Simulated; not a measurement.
# Geometry relaxation of BCl$_{3}$

System: BCl$_{3}$.
Method: RKS PBE0-D4/def2-TZVP.

Figures and captions count atoms from 1; the log counts them from 0 in places.

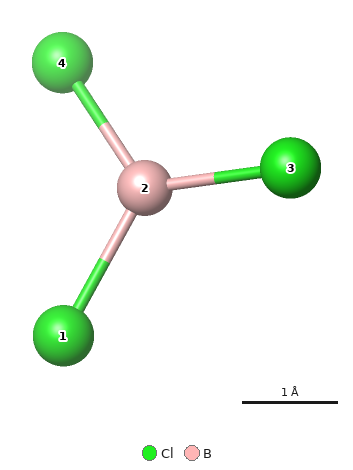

**Figure 1.** The starting structure (ball-and-stick view, seen at a tilt; atoms are numbered from 1 in the order of the input). Bond lengths as drawn: B–Cl 1.70 to 1.78 Å.

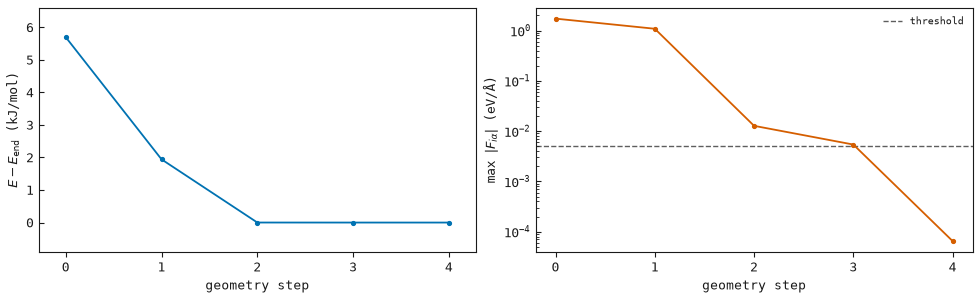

**Figure 2.** Progress of the relaxation, step by step (the first geometry is step 0 here and step 1 in the log).

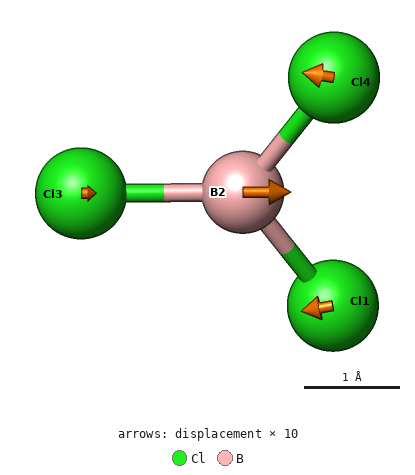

**Figure 3.** The starting structure with the displacements as orange arrows, magnified 10 times (ball-and-stick view, seen at an oblique angle). The two geometries are laid on each other by the best rigid fit. Over 4 geometry steps the energy falls by 5.70 kJ/mol. The largest force component goes from 1.7 to under 0.0001 eV/Å. The largest move after the best rigid fit is that of B2, 0.052 Å. By element the largest moves are B 0.052 Å, Cl 0.035 Å. Distances before and after: B2–Cl4 1.776 → 1.737 Å, B2–Cl3 1.702 → 1.737 Å. Among the angles that change: Cl1–B2–Cl4 114.9° → 120.0°, Cl1–B2–Cl3 122.5° → 120.0°. (Atoms are counted from 1 in the order of the input.)

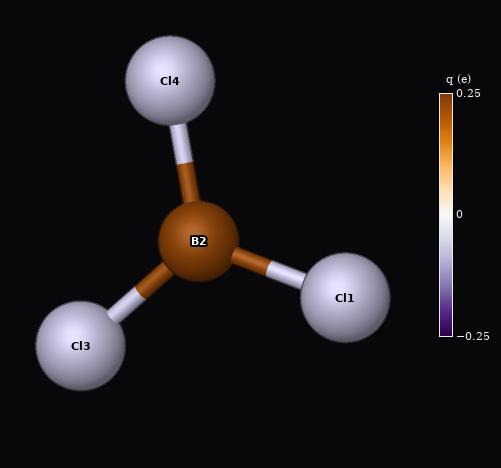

**Figure 4.** Mulliken charges, as the colour of each atom (ball-and-stick view, seen at a tilt; atoms are numbered from 1 in the order of the input; Mulliken charges depend strongly on the basis). By element: Cl −0.08 and B +0.23 e.

These pictures come from the run below.

## Input file
```yaml
crystal:
  periodic: [false, false, false]
  atoms:
    - {symbol: Cl, position_ang: [-1.514132, -0.088162, 1.720824]}
    - {symbol: B, position_ang: [-0.036542, 0.155826, 0.766587]}
    - {symbol: Cl, position_ang: [0.043414, -0.184186, -0.899314]}
    - {symbol: Cl, position_ang: [1.350798, 0.781513, 1.681672]}
basis:
  gaussian: {orbitals: def2-TZVP}
hamiltonian: {xc: pbe0, dispersion: d4}
relax: {f_tol: 0.005, max_steps: 200}
```

Launch command:
```bash
dft run in.yaml --threads 4 --pin off --events-out ev --progress --plain --max-ram 9574MiB
```

## The program's output
```
Functional definition: PBE0
  name "PBE0"
  cite "Adamo & Barone, J. Chem. Phys. 110, 6158 (1999) doi:10.1063/1.478522"
  cite "Perdew, Burke & Ernzerhof, Phys. Rev. Lett. 77, 3865 (1996) doi:10.1103/PhysRevLett.77.3865"
  parent pbe
  parameter a = 0.25
  parameter kappa = 0.804
  parameter beta = 0.06672455060314922
  exchange = (1 - a)*pbe_x(kappa = kappa, mu = beta*pi^2/3) + a*exact_x
  correlation = pbe_c(beta = beta)
973 factors; their error is unknown
mean field evaluation 1: about -38235.0622 eV, gradient 1.4e1 eV
mean field evaluation 2: about -38235.1955 eV, gradient 1.3e1 eV
mean field evaluation 4: about -38235.5212 eV, gradient 8.1e-1 eV
mean field evaluation 8: about -38235.6378 eV, gradient 1.4e-1 eV
mean field -38235.63783206 eV, -1405.1337732822 hartree, gradient 1.1e-5 eV, S^2 0.000000; 0 other end points of the search recorded, 0 dependent functions left out
the calculation of the forces begins
reference -38235.63785750 eV, -1405.1337742171 hartree; 28, 28 occupied and 114, 114 virtual orbitals, 973 factors
relax step   1: F+E_penalty+E_count = -38235.75200831 eV  Δ(F+E_penalty+E_count) = +0.000e0 eV  max|allowed force component| = 1.730e0 eV/Å  Δτ_max = 0.0000 Å  (24 SCF iters, accepted)
these checks for a lower state are left out or cut short: starts, cluster_reference, orbital_swaps, neighbouring_geometries, increment
973 factors; their error is unknown
mean field evaluation 16: about -38235.5472 eV, gradient 2.2e0 eV
mean field -38235.67654525 eV, -1405.1351959657 hartree, gradient 8.9e-6 eV, S^2 0.000000; 0 other end points of the search recorded, 0 dependent functions left out
the calculation of the forces begins
reference -38235.67657072 eV, -1405.1351969016 hartree; 28, 28 occupied and 114, 114 virtual orbitals, 973 factors
relax step   2: F+E_penalty+E_count = -38235.79092907 eV  Δ(F+E_penalty+E_count) = -3.892e-2 eV  max|allowed force component| = 1.088e0 eV/Å  Δτ_max = 0.0278 Å  (26 SCF iters, accepted)
these checks for a lower state are left out or cut short: starts, cluster_reference, orbital_swaps, neighbouring_geometries, increment
973 factors; their error is unknown
mean field -38235.69643543 eV, -1405.1359269161 hartree, gradient 9.4e-6 eV, S^2 0.000000; 0 other end points of the search recorded, 0 dependent functions left out
the calculation of the forces begins
reference -38235.69646085 eV, -1405.1359278504 hartree; 28, 28 occupied and 114, 114 virtual orbitals, 973 factors
relax step   3: F+E_penalty+E_count = -38235.81105416 eV  Δ(F+E_penalty+E_count) = -2.013e-2 eV  max|allowed force component| = 1.275e-2 eV/Å  Δτ_max = 0.0260 Å  (27 SCF iters, accepted)
these checks for a lower state are left out or cut short: starts, cluster_reference, orbital_swaps, neighbouring_geometries, increment
973 factors; their error is unknown
mean field evaluation 32: about -38235.6965 eV, gradient 1.7e-5 eV
mean field -38235.69646436 eV, -1405.1359279794 hartree, gradient 3.0e-5 eV, S^2 0.000000; 0 other end points of the search recorded, 0 dependent functions left out
the calculation of the forces begins
reference -38235.69648979 eV, -1405.1359289139 hartree; 28, 28 occupied and 114, 114 virtual orbitals, 973 factors
relax step   4: F+E_penalty+E_count = -38235.81106223 eV  Δ(F+E_penalty+E_count) = -8.066e-6 eV  max|allowed force component| = 5.409e-3 eV/Å  Δτ_max = 0.0007 Å  (19 SCF iters, accepted)
these checks for a lower state are left out or cut short: starts, cluster_reference, orbital_swaps, neighbouring_geometries, increment
973 factors; their error is unknown
mean field -38235.69645982 eV, -1405.1359278124 hartree, gradient 1.2e-5 eV, S^2 0.000000; 0 other end points of the search recorded, 0 dependent functions left out
the calculation of the forces begins
reference -38235.69648525 eV, -1405.1359287469 hartree; 28, 28 occupied and 114, 114 virtual orbitals, 973 factors
relax step   5: F+E_penalty+E_count = -38235.81106373 eV  Δ(F+E_penalty+E_count) = -1.503e-6 eV  max|allowed force component| = 6.455e-5 eV/Å  Δτ_max = 0.0002 Å  (18 SCF iters, accepted)
973 factors; their error is unknown
mean field -38235.69645982 eV, -1405.1359278124 hartree, gradient 1.3e-5 eV, S^2 0.000000; 1 other end points of the search recorded, 0 dependent functions left out
the calculation of the forces begins
reference -38235.69648525 eV, -1405.1359287469 hartree; 28, 28 occupied and 114, 114 virtual orbitals, 973 factors
Total energy: -38235.81108916 eV, -1405.1401403629 hartree
Atom 0 at    -1.519483    -0.097042     1.687273 Å, force     0.000010     0.000013    -0.000004 eV/Å
Atom 1 at    -0.039119     0.166249     0.817440 Å, force     0.000065    -0.000014    -0.000012 eV/Å
Atom 2 at     0.042885    -0.180978    -0.882593 Å, force    -0.000024     0.000007     0.000016 eV/Å
Atom 3 at     1.359254     0.776761     1.647649 Å, force    -0.000051    -0.000005     0.000000 eV/Å
Dipole moment:    -0.000003    -0.000001    -0.000006 e Å
```

## Trajectory as extended XYZ (Å, eV, eV/Å), 5 frames, from step=1 to step=5
```
4
Properties=species:S:1:pos:R:3:forces:R:3 step=1 energy=-38235.75201
Cl   -1.5141   -0.0882    1.7208    0.5047   0.0200  -0.6142
B    -0.0365    0.1558    0.7666   -0.0839   0.3537   1.7295
Cl    0.0434   -0.1842   -0.8993    0.0260  -0.1043  -0.5120
Cl    1.3508    0.7815    1.6817   -0.4468  -0.2693  -0.6034
4
Properties=species:S:1:pos:R:3:forces:R:3 step=2 energy=-38235.79093
Cl   -1.5246   -0.0984    1.6995    0.3789   0.0737  -0.3147
B    -0.0399    0.1676    0.7915   -0.0318   0.1537   1.0876
Cl    0.0434   -0.1828   -0.8811    0.0169  -0.0755  -0.4677
Cl    1.3646    0.7786    1.6598   -0.3640  -0.1520  -0.3052
4
Properties=species:S:1:pos:R:3:forces:R:3 step=3 energy=-38235.81105
Cl   -1.5191   -0.0971    1.6870   -0.0116  -0.0010   0.0070
B    -0.0392    0.1665    0.8175    0.0011  -0.0030  -0.0010
Cl    0.0429   -0.1810   -0.8821    0.0002  -0.0017  -0.0128
Cl    1.3590    0.7765    1.6474    0.0102   0.0056   0.0068
4
Properties=species:S:1:pos:R:3:forces:R:3 step=4 energy=-38235.81106
Cl   -1.5196   -0.0971    1.6874    0.0045   0.0008  -0.0028
B    -0.0391    0.1663    0.8174    0.0001   0.0000   0.0001
Cl    0.0429   -0.1810   -0.8828   -0.0003   0.0011   0.0054
Cl    1.3594    0.7768    1.6478   -0.0043  -0.0019  -0.0027
4
Properties=species:S:1:pos:R:3:forces:R:3 step=5 energy=-38235.81106
Cl   -1.5195   -0.0970    1.6873    0.0000   0.0000   0.0000
B    -0.0391    0.1662    0.8174    0.0001   0.0000   0.0000
Cl    0.0429   -0.1810   -0.8826    0.0000   0.0000   0.0000
Cl    1.3593    0.7768    1.6476   -0.0001   0.0000   0.0000
```

## Summary

```tsv
quantity	value
outcome	converged
total energy	−38235.8111 eV
mean-field energy	−38235.6965 eV
dispersion energy	−0.1146 eV
SCF solution under orbital rotations	stable
largest force (length of the vector) at the end	under 0.001 eV/Å
dipole moment	0.00 D
hardware	4 threads of Arm Neoverse V2, 23 GiB of memory available, shared host
wall time	7 s (CPU time 24 s)
peak memory	0.46 GiB
```
